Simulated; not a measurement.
# Fermi surface of NaNiO$_{2}$ (C2/c)

```yaml
crystal:
  lattice:
    - [1.52020, -2.54822, 0.00000]
    - [1.52020, 2.54822, 0.00000]
    - [-0.41816, 0.00000, 10.68905]
  atoms:
    - { symbol: Na, position: [0.66221, 0.33779, 0.25000] }
    - { symbol: Na, position: [0.33779, 0.66221, 0.75000] }
    - { symbol: Ni, position: [0.00000, 0.00000, 0.50000] }
    - { symbol: Ni, position: [0.00000, 0.00000, 0.00000] }
    - { symbol: O, position: [0.34336, 0.70146, 0.40221] }
    - { symbol: O, position: [0.65664, 0.29854, 0.59779] }
    - { symbol: O, position: [0.70146, 0.34336, 0.90221] }
    - { symbol: O, position: [0.29854, 0.65664, 0.09779] }
```

Computed with DFT PBE, scalar-relativistic, plane waves, PAW; levels and slopes on a dense k mesh at the converged density. Collinear spin polarisation. k mesh for the levels: 24×24×6. Unrelaxed database geometry (residual pressure −3 GPa, largest force 0.4 eV/Å). The cell comes from a database of computed structures, not from a measurement.

### 1. The sheets

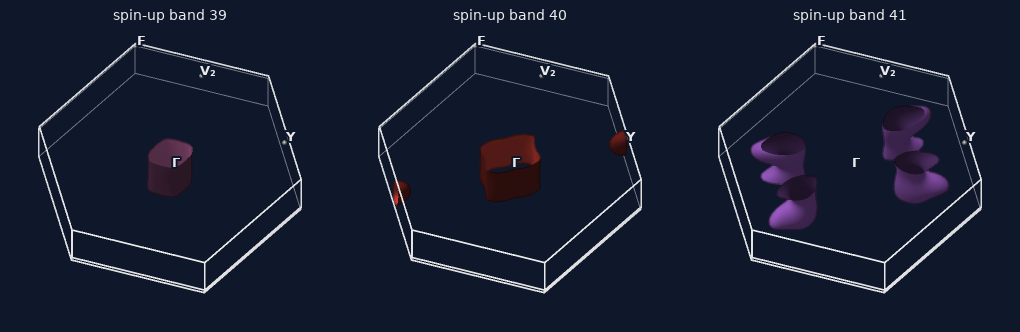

Fermi surface of this crystal. Each panel holds one band. The brighter face of a sheet looks towards empty states.

Question: What does each sheet look like, and where are the electron and hole pockets?

Answer: Three bands cross the Fermi level.

Spin-up band 39: one open hole tube parallel to Γ–A.
Spin-up band 40: one hole pocket centred at Y (0.60 % of the zone), only 40 meV deep and one open hole tube parallel to Γ–A.
Spin-up band 41: four open electron tubes parallel to Γ–A.
A pocket cut by a face of the zone is counted once with the part on the opposite face.
The shape of the surface of spin-up band 40 changes its kind within 0.04 eV of this level, so small parts may appear, vanish, join or separate.

### 2. Weight on the atoms

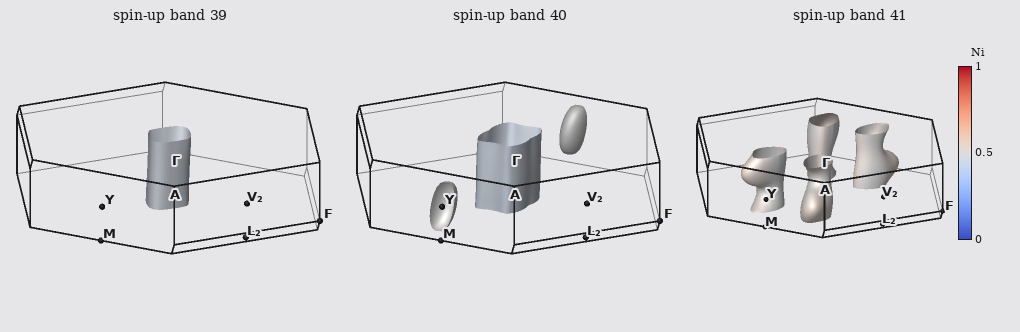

Fermi surface of this crystal, coloured by the weight of the states on Ni (Voronoi cells).

Question: How much Ni character do the sheets have, and what else?

Answer: Spin-up band 39: O (51 %) and Ni (47 %). Spin-up band 40: O (50 %) and Ni (48 %). Spin-up band 41: Ni (52 %) and O (45 %).

### 3. Cuts and bands

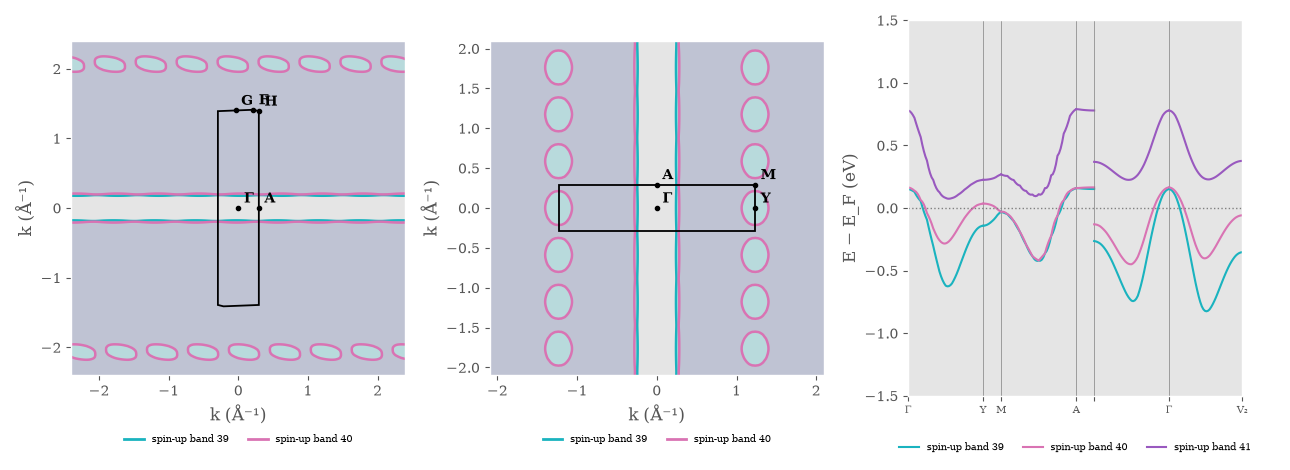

This crystal: cuts through the Fermi surface in the plane through Γ, A and F and the plane through Γ, Y and A, filled states shaded, and the bands that cross the Fermi level.

Question: Give each band's level at the labelled points, in eV from the Fermi level.

Answer:
```csv
band,Γ,Y,A,M
spin-up band 39,+0.15,−0.14,+0.16,−0.03
spin-up band 40,+0.17,+0.04,+0.16,−0.03
spin-up band 41,+0.78,+0.23,+0.79,+0.27
```

Negative values are filled states.

No Hubbard term was used, so a compound that is really a magnetic or Mott insulator can come out metallic. The run ends with a net moment of 2.0 μB a cell, the order reached from its starting moments, not necessarily the lowest. The mesh is coarse (steps of 0.10 Å⁻¹). Necks and pockets thinner than about two mesh steps aren't resolved, so separate pockets may in truth be joined.

The run (self-consistency and the dense mesh) took 8.4 min on 2 threads of Arm Neoverse N1 (shared host), peak memory 2.7 GiB.
